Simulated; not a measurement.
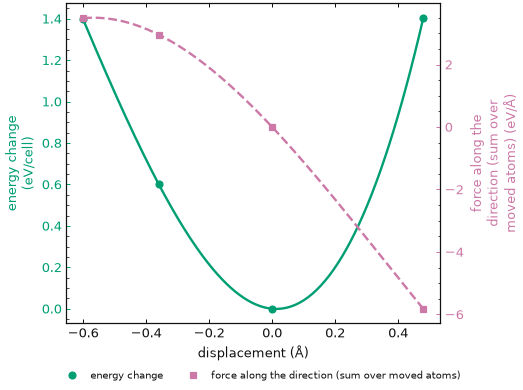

The plot gives the computed energy change and force along the direction (sum over moved atoms) against displacement for P, space group Pmna (No. 53).

Structure:
```xyz
4
Lattice="3.2905 0.0000 0.0000 0.0000 34.8586 0.0000 0.0000 0.0000 4.6361" Properties=species:S:1:pos:R:3 pbc="T T T"
P     0.0000   33.8173    2.7422
P     0.0000    1.0413    1.8939
P     1.6452    1.0413    0.4241
P     1.6452   33.8173    4.2120
```

Calculation: one atom of a crystal moved along a line, all else fixed, by plane-wave density functional theory with PAW datasets, free energies less that of the undisturbed cell; scalar-relativistic. Level: r2SCAN, no spin polarisation.

| setting | value |
| --- | --- |
| wave cutoff | 500 eV |
| k mesh | 8×1×6 |
| occupations | Gaussian |
| smearing width | 0.05 eV |
| k shift | (0, 0, 0) (mesh steps) |
| start | relaxed |
| moved atom | 1 |
| direction | (0.7071, 0.7071, 0) (Cartesian unit vector) |

> Does the undistorted structure sit at the bottom of the curve?

Yes: the energy rises on both sides of the starting structure, which is therefore a minimum along this path.

> Read off the course of the force along the direction (sum over moved atoms).

It falls from 3.48 eV/Å at displacement −0.60 Å to −5.82 eV/Å at 0.48 Å, and changes sign near 0.00 Å.

Cost: 4 of the runs behind this (r2SCAN single point; inputs of 4 atoms) took 13 s to 2.9 min of wall time each, on 1 to 2 threads of Arm Neoverse V2 or Intel Xeon at 2.5 GHz (Skylake/Cascade Lake). Launch command of the longest: `dft run input.yaml --threads 1 --pin off --max-ram 2560MiB --backend cpu --events-out ev --progress --plain --runs-dir out`. The hosts were shared with other jobs. The program was a development build.
